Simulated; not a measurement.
**CeInCu: spectral function in the small cell's zone**

Wanted: the spectral function A(k,E) of CeInCu along the parent's path. Spin–orbit coupling is left out of the bands unless a step names it.

Calculated with an electronic-structure code; DFT, LDA+U, plane-wave PAW, default files, scalar-relativistic, in the first sound run; inputs show where later runs differ.

In doubt: a part-filled 4f shell, where there is one, can sit in one of many states, so energies may not be the lowest and differences between runs may mislead; derivatives with an open 4f shell can jump between states, which bears on forces and vibrations.

## (1) The structure

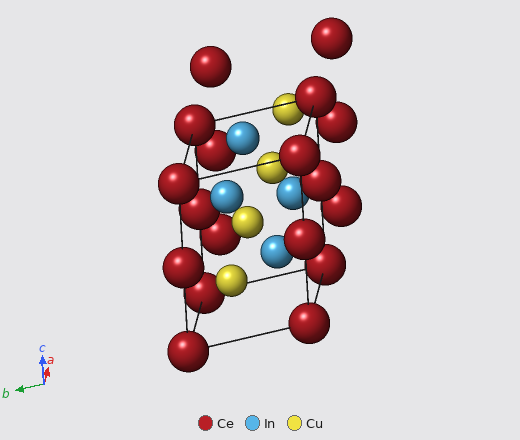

The cell as given, from a free direction (cerium red, indium blue, copper yellow). 2×1×1 cells are drawn. Some periodic images of atoms are drawn too.

## (2) Effective bands

The supercell folds the bands of 2 small cells together. Projecting each state on the small cell's wave vectors undoes that and gives the initial-state part of what angle-resolved photoemission maps, without matrix elements.

input.yaml

```yaml
crystal:
  lattice:
    - [4.7391638077, 0.0, 0.0]
    - [-2.3695819038, 4.1042362501, 0.0]
    - [0.0, 0.0, 6.7344938448]
  atoms:
    - { symbol: Ce, position: [0.0, 0.0, 0.0], spin: 1.0 }
    - { symbol: Ce, position: [0.0, 0.0, 0.5], spin: 1.0 }
    - { symbol: In, position: [0.6666666667, 0.3333333333, 0.25] }
    - { symbol: In, position: [0.3333333333, 0.6666666667, 0.75] }
    - { symbol: Cu, position: [0.6666666667, 0.3333333333, 0.75], spin: 0.6 }
    - { symbol: Cu, position: [0.3333333333, 0.6666666667, 0.25], spin: 0.6 }
magnetization:
  spin_polarized: true
kpoints:
  mp_grid: { grid: [12, 12, 6] }
  band_path:
    path:
      - [[0.0, 0.0, 0.0], [0.5, 0.0, 0.0], [0.333333, 0.333333, 0.0], [0.0, 0.0, 0.0], [0.0, 0.0, 0.5], [0.5, 0.0, 0.5], [0.333333, 0.333333, 0.5], [0.0, 0.0, 0.5]]
      - [[0.5, 0.0, 0.5], [0.5, 0.0, 0.0]]
      - [[0.333333, 0.333333, 0.5], [0.333333, 0.333333, 0.0]]
    npoints: 5
scf:
  occupations: { method: fermi_dirac, width: 0.05 }
  n_extra_bands: 10
hamiltonian:
  xc: lda
  pseudopotentials: { kind: paw }
  hubbard: [{ species: Ce, l: f, u_eff: 5 }]
output:
  forces: true
  stress: true
  dos:
    projected: true
    de: 0.05
    e_range: [-30, 12]
    nscf_kmesh: { grid: [12, 12, 8] }
  fatbands: true
  eigenstates:
    kpoints:
      - [0.0, 0.0, 0.0]
      - [0.05, 0.0, 0.0]
      - [0.1, 0.0, 0.0]
      - [0.15, 0.0, 0.0]
      - [0.2, 0.0, 0.0]
      - [0.25, 0.0, 0.0]
      # [... 31 more points ...]
      - [0.0, 0.0, -0.16666667]
      - [0.0, 0.0, -0.08333333]
    e_range: [-9.0, 4.0]
    unfold: { supercell_matrix: [[1, 0, 0], [0, 1, 0], [0, 0, 2]] }
```

Run with:

```console
$ dft run input.yaml --threads 4 --pin off --max-ram 10240MiB --backend cpu --events-out ev --progress --plain --runs-dir out
```

Numbers of over 12 decimals in the logs are rounded to 6 here.

Output:

```text
Warning: the band count 54 (scf.n_extra_bands) hosts the net moment |M| = 3.2000 μB (N_el = 88) but caps the reachable moment at 2·n_bands − N_el = 20.0000 μB, below the 55 bands that the automatic rule leaves for it — a moment growing past the seed, or the majority channel's smearing tail, pins there with fewer empty majority states than that count leaves; raise or omit scf.n_extra_bands unless the cap is intended
Ce: projections on atomic orbitals take those of the free atom [Kr 4d10] 4f1 5s2 5p6 5d1 6s2, of charge +0.00 (hamiltonian.pseudopotentials.projection_atoms); the dataset's partial waves leave at most 1.4e-5 of an orbital's norm unspanned inside its sphere
In: projections on atomic orbitals take those of the free atom [Kr] 4d10 5s2 5p1, of charge +0.00 (hamiltonian.pseudopotentials.projection_atoms); the dataset's partial waves leave at most 3.8e-6 of an orbital's norm unspanned inside its sphere
Cu: projections on atomic orbitals take those of the free atom [Ne] 3s2 3p6 3d10 4s1, of charge +0.00 (hamiltonian.pseudopotentials.projection_atoms); the dataset's partial waves leave at most 2.0e-6 of an orbital's norm unspanned inside its sphere
scf.n_extra_bands = 10 over 44 filled bands (N_el = 88.0): the run solves 54 bands
Engine: dft, x86_64-unknown-linux-gnu
Pseudopotentials: kind: paw
Pseudopotential: Ce, paw, valence charge 12, recommended cutoff 420 eV (normal), Ce.paw
Pseudopotential: In, paw, valence charge 13, recommended cutoff 420 eV (normal), In.paw
Pseudopotential: Cu, paw, valence charge 19, recommended cutoff 420 eV (normal), Cu.paw
Functional definition: SPW92
  exchange = slater_x
  correlation = pw_c
Crystal: 6 atoms, lattice volume = 130.990 Å³
Basis set: ecut = 420 eV, 2561 PW (Γ)
Bands: 68, of which v1, the nominal top of the filled ones, is band 44 counted from 1 (43 counted from 0)
Symmetry: 24 space group operations
Space group: P63/mmc (ITA 194), of the structure as read, at distance tolerance 5.1e-5 Å
Magnetic group: BNS 194.263 (UNI 1493), of the structure as read, at distance tolerance 5.1e-5 Å
k-points: 76 of 864
Non-local potential: Ce, projectors of the file, l = 0: 3, l = 1: 2, l = 2: 2, l = 3: 3
Non-local potential: In, projectors of the file, l = 0: 2, l = 1: 2, l = 2: 2, l = 3: 2
Non-local potential: Cu, projectors of the file, l = 0: 3, l = 1: 2, l = 2: 3, l = 3: 1
PAW form: soft (Blöchl's): semilocal exchange-correlation on the pseudo side does not see the compensation charge
PAW frozen core: Ce, regenerated for the run's functional, and the local potential with it (the file was generated under x = pbe(κ = 0.804, μ = 0.219515), c = pbe(β = 0.066725))
PAW frozen core: In, regenerated for the run's functional, and the local potential with it (the file was generated under x = pbe(κ = 0.804, μ = 0.219515), c = pbe(β = 0.066725))
PAW frozen core: Cu, regenerated for the run's functional, and the local potential with it (the file was generated under x = pbe(κ = 0.804, μ = 0.219515), c = pbe(β = 0.066725))
PAW one-centre angular grid: Ce, 590 points (default); XC on 64 Gauss nodes
PAW one-centre angular grid: In, 590 points (default); XC on 64 Gauss nodes
PAW one-centre angular grid: Cu, 590 points (default); XC on 64 Gauss nodes
Initial density: superposition of atomic densities (chi_scale 0.1, normalization cell, long waves kept (reshape's long-wave potential 0.00 eV rms))
Starting moments: Σ|m| = 1.2 μB on 2 of 6 sites
Initial wavefunctions: pseudopotential atomic-orbital guess
Functional: x = slater, c = lda
SCF iter   1: F=—  HF=-36831.852848 eV  |F-HF|=—  |Δ(HF+E_count)|=         —  Δρ=2.17e-1 (↑1.92e-1 ↓2.17e-1)  dr2=1.71e2  dr2_m=1.13e0  M=3.298 μB ∫|m|=3.364 μB  β_m=0.30  ethr=3.10e-3  ⟨swp⟩=4.9  Hψ=40912  notcnv=0  defer=52
preconditioner: auto → Kerker (q_TF=auto, 2.553 Å⁻¹)  [metal: Δε(μ)=0.001 eV  Ē_g=10.981 eV  σ=0.050 eV  W_gap=0.00  n_scr=34 (ndim 8)  ℏωp=26.8 eV  f_vac=0.001  D(μ)=18.97/eV (n_scr^D=298)]
spin=Collinear: Kerker preconditioning applied to the charge; magnetization (m = ρ↑ − ρ↓) channel mixes plain (no charge-response kernel on spin).
SCF iter   2: F=—  HF=-36831.326136 eV  |F-HF|=—  |Δ(HF+E_count)|=   5.27e-1  Δρ=1.41e-1 (↑6.42e-2 ↓1.41e-1)  dr2=2.84e1  dr2_m=2.11e0  M=2.102 μB ∫|m|=2.139 μB  β_m=0.25  ethr=3.10e-3  ⟨swp⟩=4.0  Hψ=27847  notcnv=0
SCF iter   3: F=—  HF=-36821.919635 eV  |F-HF|=—  |Δ(HF+E_count)|=    9.41e0  Δρ=7.69e-2 (↑1.99e-2 ↓7.69e-2)  dr2=5.33e0  dr2_m=1.36e0  M=2.148 μB ∫|m|=2.193 μB  β_m=0.52  ethr=3.10e-3  ⟨swp⟩=3.0  Hψ=26157  notcnv=0
SCF iter   4: F=—  HF=-36820.566420 eV  |F-HF|=—  |Δ(HF+E_count)|=    1.35e0  Δρ=2.68e-2 (↑2.68e-2 ↓1.97e-2)  dr2=1.21e0  dr2_m=2.20e-1  M=2.169 μB ∫|m|=2.206 μB  β_m=0.68  ethr=3.10e-3  ⟨swp⟩=2.7  Hψ=24006  notcnv=0
SCF iter   5: F=—  HF=-36820.416127 eV  |F-HF|=—  |Δ(HF+E_count)|=   1.50e-1  Δρ=2.09e-3 (↑1.87e-3 ↓2.09e-3)  dr2=1.64e-2  dr2_m=7.02e-4  M=2.108 μB ∫|m|=2.134 μB  β_m=0.70  ethr=1.38e-3  ⟨swp⟩=2.3  Hψ=19595  notcnv=0
SCF iter   6: F=—  HF=-36820.448310 eV  |F-HF|=—  |Δ(HF+E_count)|=   3.22e-2  Δρ=1.37e-3 (↑1.21e-3 ↓1.37e-3)  dr2=9.21e-3  dr2_m=1.27e-4  M=2.151 μB ∫|m|=2.167 μB  β_m=0.85  ethr=1.86e-5  ⟨swp⟩=2.0  Hψ=20656  notcnv=0
SCF iter   7: F=—  HF=-36820.448775 eV  |F-HF|=—  |Δ(HF+E_count)|=   4.64e-4  Δρ=4.51e-4 (↑3.19e-4 ↓4.51e-4)  dr2=8.72e-4  dr2_m=2.59e-5  M=2.177 μB ∫|m|=2.189 μB  β_m=0.80  ethr=1.05e-5  ⟨swp⟩=1.7  Hψ=12652  notcnv=0
SCF iter   8: F=—  HF=-36820.449677 eV  |F-HF|=—  |Δ(HF+E_count)|=   9.02e-4  Δρ=2.39e-4 (↑1.77e-4 ↓2.39e-4)  dr2=2.02e-4  dr2_m=5.58e-6  M=2.188 μB ∫|m|=2.199 μB  β_m=0.90  ethr=9.91e-7  ⟨swp⟩=2.1  Hψ=17527  notcnv=0
Bands: 54, of which v1, the nominal top of the filled ones, is band 44 counted from 1 (43 counted from 0)
Initial density: handed on by an earlier stage of this run
Starting moments: Σ|m| = 1.2 μB on 2 of 6 sites; this step starts from the density that it was given
SCF iter   1: F=—  HF=-36815.812315 eV  |F-HF|=—  |Δ(HF+E_count)|=         —  Δρ=3.33e-2 (↑3.33e-2 ↓2.88e-2)  dr2=5.07e-1  dr2_m=1.05e0  M=-3.656 μB ∫|m|=6.449 μB  ethr=1.14e-6  ⟨swp⟩=9.3  Hψ=53726  notcnv=0  defer=15
iteration 1: the SCF starts in the orbital order of the open f shells that the search before it chose, by its bands or by converging an SCF in each of two, with that order's moments; the next order that was found lies 28 meV higher
preconditioner: auto → Kerker (q_TF=auto, 2.553 Å⁻¹)  [metal: Δε(μ)=0.015 eV  Ē_g=10.706 eV  σ=0.050 eV  W_gap=0.07  n_scr=34 (ndim 8)  ℏωp=26.8 eV  f_vac=0.002  D(μ)=0.98/eV (n_scr^D=2)]
spin=Collinear: Kerker preconditioning applied to the charge; magnetization (m = ρ↑ − ρ↓) channel mixes plain (no charge-response kernel on spin).
SCF iter   2: F=—  HF=-36821.214340 eV  |F-HF|=—  |Δ(HF+E_count)|=    5.40e0  Δρ=4.53e-2 (↑4.53e-2 ↓2.48e-2)  dr2=6.39e0  dr2_m=7.30e-1  M=0.748 μB ∫|m|=2.523 μB  β_m=0.30  ethr=1.14e-6  ⟨swp⟩=15.8  Hψ=57728  notcnv=2  defer=11
SCF iter   3: F=—  HF=-36820.648136 eV  |F-HF|=—  |Δ(HF+E_count)|=   5.66e-1  Δρ=2.36e-2 (↑1.70e-2 ↓2.36e-2)  dr2=1.70e0  dr2_m=3.67e-1  M=1.050 μB ∫|m|=2.528 μB  β_m=0.37  ethr=1.14e-6  ⟨swp⟩=6.0  Hψ=33627  notcnv=0  defer=470
SCF iter   4: F=—  HF=-36820.576886 eV  |F-HF|=—  |Δ(HF+E_count)|=   7.13e-2  Δρ=1.58e-2 (↑1.58e-2 ↓1.17e-2)  dr2=1.02e0  dr2_m=1.28e-1  M=1.325 μB ∫|m|=2.367 μB  β_m=0.41  ethr=1.14e-6  ⟨swp⟩=5.9  Hψ=30039  notcnv=0  defer=472
SCF iter   5: F=—  HF=-36820.521506 eV  |F-HF|=—  |Δ(HF+E_count)|=   5.54e-2  Δρ=5.87e-3 (↑4.76e-3 ↓5.87e-3)  dr2=6.66e-2  dr2_m=1.04e-2  M=1.885 μB ∫|m|=2.119 μB  β_m=0.47  ethr=1.14e-6  ⟨swp⟩=7.3  Hψ=30332  notcnv=0  defer=507
SCF iter   6: F=—  HF=-36820.532261 eV  |F-HF|=—  |Δ(HF+E_count)|=   1.08e-2  Δρ=2.40e-3 (↑2.40e-3 ↓2.08e-3)  dr2=1.07e-2  dr2_m=2.65e-3  M=2.077 μB ∫|m|=2.145 μB  β_m=0.72  ethr=1.14e-6  ⟨swp⟩=4.7  Hψ=22684  notcnv=0  defer=476
SCF iter   7: F=—  HF=-36820.538251 eV  |F-HF|=—  |Δ(HF+E_count)|=   5.99e-3  Δρ=4.14e-4 (↑4.13e-4 ↓4.14e-4)  dr2=3.55e-4  dr2_m=1.33e-4  M=2.232 μB ∫|m|=2.269 μB  β_m=0.84  ethr=1.14e-6  ⟨swp⟩=3.5  Hψ=17955  notcnv=0  defer=475
SCF iter   8: F=—  HF=-36820.538860 eV  |F-HF|=—  |Δ(HF+E_count)|=   6.10e-4  Δρ=4.28e-4 (↑4.28e-4 ↓4.17e-4)  dr2=5.24e-4  dr2_m=2.77e-5  M=2.246 μB ∫|m|=2.284 μB  β_m=0.92  ethr=4.03e-7  ⟨swp⟩=3.0  Hψ=17576  notcnv=0  defer=470
SCF iter   9: F=—  HF=-36820.539099 eV  |F-HF|=—  |Δ(HF+E_count)|=   2.39e-4  Δρ=1.16e-4 (↑1.16e-4 ↓8.83e-5)  dr2=2.13e-5  dr2_m=6.33e-6  M=2.257 μB ∫|m|=2.293 μB  β_m=0.96  ethr=4.03e-7  ⟨swp⟩=2.4  Hψ=13534  notcnv=0  defer=470
SCF iter  10: F=—  HF=-36820.539247 eV  |F-HF|=—  |Δ(HF+E_count)|=   1.48e-4  Δρ=1.88e-4 (↑1.88e-4 ↓1.58e-4)  dr2=1.09e-4  dr2_m=3.64e-6  M=2.262 μB ∫|m|=2.299 μB  β_m=0.98  ethr=2.42e-8  ⟨swp⟩=3.3  Hψ=20274  notcnv=0  defer=470
SCF iter  11: F=—  HF=-36820.539357 eV  |F-HF|=—  |Δ(HF+E_count)|=   1.09e-4  Δρ=6.67e-5 (↑6.40e-5 ↓6.67e-5)  dr2=1.52e-5  dr2_m=1.24e-6  M=2.261 μB ∫|m|=2.297 μB  β_m=0.86  ethr=2.42e-8  ⟨swp⟩=3.3  Hψ=15223  notcnv=0  defer=470
SCF iter  12: F=—  HF=-36820.539371 eV  |F-HF|=—  |Δ(HF+E_count)|=   1.48e-5  Δρ=5.11e-5 (↑3.35e-5 ↓5.11e-5)  dr2=6.84e-6  dr2_m=2.39e-7  M=2.261 μB ∫|m|=2.298 μB  β_m=0.90  ethr=1.73e-8  ⟨swp⟩=2.7  Hψ=14422  notcnv=0  defer=470
SCF iter  13: F=—  HF=-36820.539372 eV  |F-HF|=—  |Δ(HF+E_count)|=   9.71e-7  Δρ=1.38e-5 (↑9.31e-6 ↓1.38e-5)  dr2=5.13e-7  dr2_m=1.88e-8  M=2.261 μB ∫|m|=2.298 μB  β_m=0.92  ethr=7.77e-9  ⟨swp⟩=2.5  Hψ=13955  notcnv=0  defer=470
SCF iter  14: F=-36820.539373 eV  HF=-36820.539373 eV  |F-HF|=1.03e-8  |Δ(HF+E_count)|=   1.51e-7  Δρ=1.29e-6 (↑1.29e-6 ↓1.19e-6)  dr2=8.25e-9  dr2_m=6.65e-10  M=2.261 μB ∫|m|=2.298 μB  ethr=1.14e-10  ⟨swp⟩=16.6  Hψ=56327  notcnv=0
SCF 1 converged in 14 iterations: F = -36820.539373 eV  dr2 = 8.25e-9
  greatest PAW one-centre occupation: 1.000 electrons in one spin orbital (limit 2), on the Cu atom at site 5 (counted from 0), in its partial waves of l = 0
NSCF: frozen V_eff on 48 k-points
NSCF: frozen V_eff on 95 k-points
[...]
SCF converged after 22 iterations (8 of them in the search for the orbital order of the open f shells)
Magnetization: 2.2610 μB (45.1305 up, 42.8695 down)
Absolute magnetization: 2.2731 μB (∫|ρ↑−ρ↓|, with the PAW one-centre terms)
Spin contamination: 0.0467 ħ² per cell (⟨S²⟩ above its minimum at these occupations)
Per-site moments (μB) at R_I (Å): [(1.030785, 1.325220), (1.030785, 1.325220), (0.00514168, 1.128665), (0.00514168, 1.128665), (0.00593789, 1.128665), (0.00593789, 1.128665)]
Free energy (F): -36820.539373 eV
Harris-Foulkes:  -36820.539373 eV  (|F-HF|=1.03e-8)
Internal energy: -36820.502776 eV  (E = F + TS)
E sigma→0 (E₀):  -36820.521075 eV
Entropy (-TS):   -0.036596 eV (-6.099 meV/atom)
Fermi energy:    13.395195 eV
--- Per-component energies (eV) ---
  E_band       = -839.960131
  E_kinetic    = 1831.446450
  E_local      = -13240.961893  (includes V_loc(G=0)·N_el)
  E_nonlocal   = 1457.308194
  E_hartree    = 5745.707816
  E_xc         = -1049.226317
  E_vxc        = -928.747234  (∫ρ·V_xc dr)
  E_hubbard    = 0.500511  (on-site DFT+U / exact-exchange correction)
  E_vhub       = -4.328317  (the Hubbard potential's part of the band-sum identity)
  E_paw        = -21821.931115  (= ΣΔE_a)
  E_vpaw       = -1446.096100  (= ΣTr[D̂ρ^β])
  E_aug_tail   = 0.000431  (compensation charges beyond the density's cutoff)
  E_ewald      = -9745.685947
  E_core_change = 2.339093  (= ΣΔE_core)
  E_smearing   = -0.036596  (= −TS)
  E_closure    = -0.000000  (closes the sum)
  Σ components = -36820.539373   (vs F -36820.539373, Δ=0.00e0)
--- Forces (eV/Å), atoms counted from 1 ---
  atom   1  Ce     0.00000000     0.00000000    -0.00000000
  atom   2  Ce    -0.00000000     0.00000000     0.00000000
  atom   3  In     0.00000000     0.00000000     0.00000000
  atom   4  In     0.00000000    -0.00000000     0.00000000
  atom   5  Cu    -0.00000000    -0.00000000     0.00000000
  atom   6  Cu    -0.00000000     0.00000000     0.00000000
  max |Σ_I F_I| component: 3.70e-17 eV/Å
--- Stress (GPa, compression-positive) ---
       -1.415132       0.000000       0.000000
       -0.000000      -1.415132       0.000000
        0.000000       0.000000       0.338969
  P = ⅓ Tr σ = -0.8304 GPa (-8.304 kbar)
--- Band table (eV; the first three rows and the last of 152) ---
  k-point 0 ↑: bands = [... 40 lower, 11.2540, 12.0294, 12.0294, 12.9368, 13.6451, 13.6451, 14.4140, 14.9165, ... 6 higher]
  k-point 1 ↑: bands = [... 40 lower, 11.5965, 12.1504, 12.1504, 13.1683, 13.7620, 13.7620, 14.3539, 14.3539, ... 6 higher]
  k-point 2 ↑: bands = [... 40 lower, 12.4822, 12.4822, 12.5550, 13.6187, 13.6187, 13.6325, 14.1135, 14.1135, ... 6 higher]
  k-point 75 ↓: bands = [... 40 lower, 12.3193, 12.3193, 13.7101, 13.7101, 14.1576, 14.1576, 15.5968, 15.5968, ... 6 higher]
Occupation matrices written to <dir>
```

Wall time 88 s (4 threads of Intel Xeon 6975P-C (Granite Rapids), shared host); peak memory 1.6 GiB.

In the SCF lines HF is the Harris–Foulkes energy and dr2 the Hartree energy of the density residual, in eV; the loop may stop once dr2 is under the threshold and the program's other checks hold. Hψ counts applications of the Hamiltonian.

This step gave:

| Item | Value |
| --- | --- |
| free energy | -36820.5394 eV |
| energy at zero smearing | -36820.5211 eV |
| smearing term TS | 0.03660 eV |
| Fermi energy | 13.40 eV |
| magnetization | 2.261 μB |
| absolute magnetization | 2.273 μB |
| site moments | 1.031, 1.031, 0.005142, 0.005142, 0.005938, 0.005938 μB |
| symmetry operations | 24 |
| pressure | -0.8304 GPa |
| zero of energy | Fermi level |
| share of occupied states in no projected shell | 0.0029 of the occupied states in the window |
| DOS at the Fermi level | 4.299 states/eV/cell |

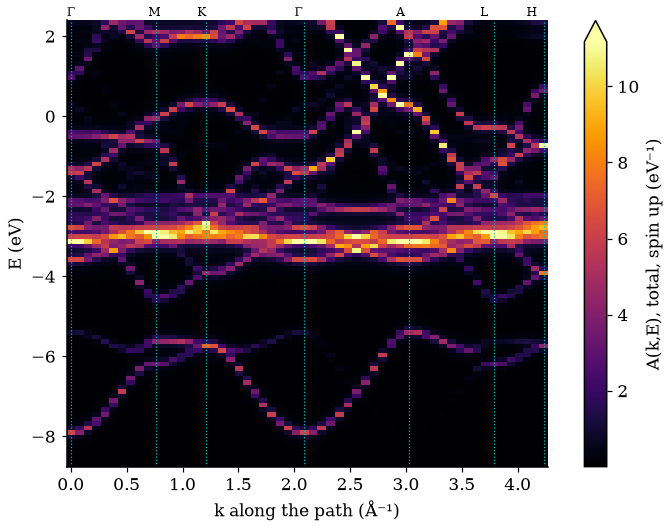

A(k,E), total, spin up over k along the path and E. Zero: Fermi level.

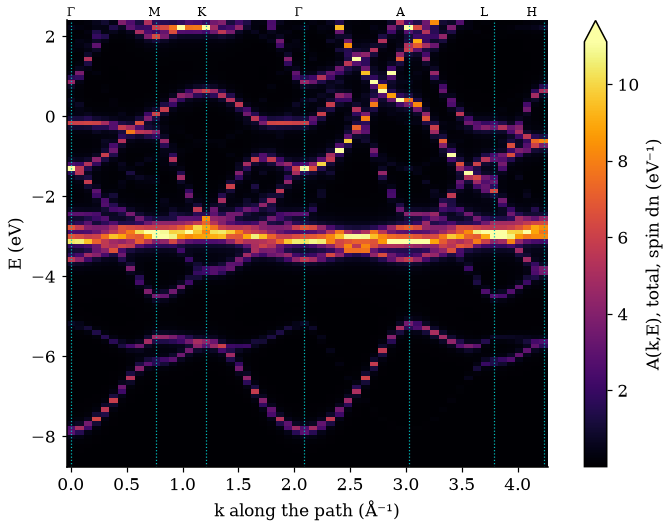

A(k,E), total, spin dn over k along the path and E. Zero: Fermi level.

Electronic bands along the path, in eV, zero at the Fermi level; # counts the bands kept:

```csv
point,up #18,up #19,up #20,up #21,down #16,down #17,down #18,down #19
Γ,-0.46,0.25,0.25,1.02,-0.16,0.36,0.36,0.89
M,-1.11,-0.67,-0.27,-0.03,-1.03,-0.43,-0.23,0.05
K,-0.74,-0.74,0.34,0.67,-0.66,-0.66,0.62,0.65
Γ,-0.46,0.25,0.25,1.02,-0.16,0.36,0.36,0.89
A,-0.41,0.09,0.09,1.29,-0.33,0.15,0.15,1.43
L,-1.07,0.62,0.62,0.95,-0.98,0.77,0.77,1.05
H,-1.16,0.18,0.18,0.68,-1.08,0.31,0.31,0.76
A,-0.41,0.09,0.09,1.29,-0.33,0.15,0.15,1.43
jump to L,-1.07,0.62,0.62,0.95,-0.98,0.77,0.77,1.05
M,-1.11,-0.67,-0.27,-0.03,-1.03,-0.43,-0.23,0.05
jump to H,-1.16,0.18,0.18,0.68,-1.08,0.31,0.31,0.76
K,-0.74,-0.74,0.34,0.67,-0.66,-0.66,0.62,0.65
```

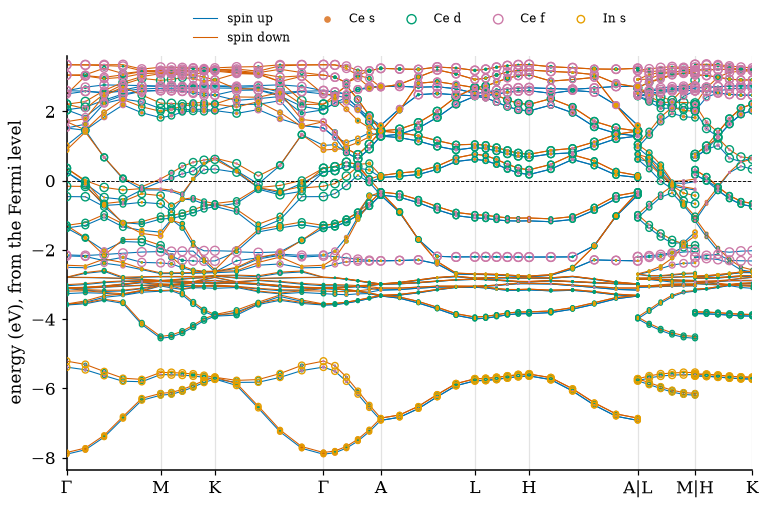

Electronic bands along the path; the two colours are the two spins; dots are coloured as in the legend, and their area grows with the weight.

(Continued in part 2 of 3.)

[Logs are printed without paths, hosts, clocks, repeated set-up lines and the standing remarks that a program may print on its own settings, such as how far it seeks lower states.]

[Hosts, paths, dates, database ids (printed as entryN), source tags and the programs' standing remarks are cut or masked in the printed files.]

[Maps of the electrostatic potential energy from the program leave out the sawtooth potential of an applied field or a dipole correction, so their vacuum need not be flat; work functions include it.]
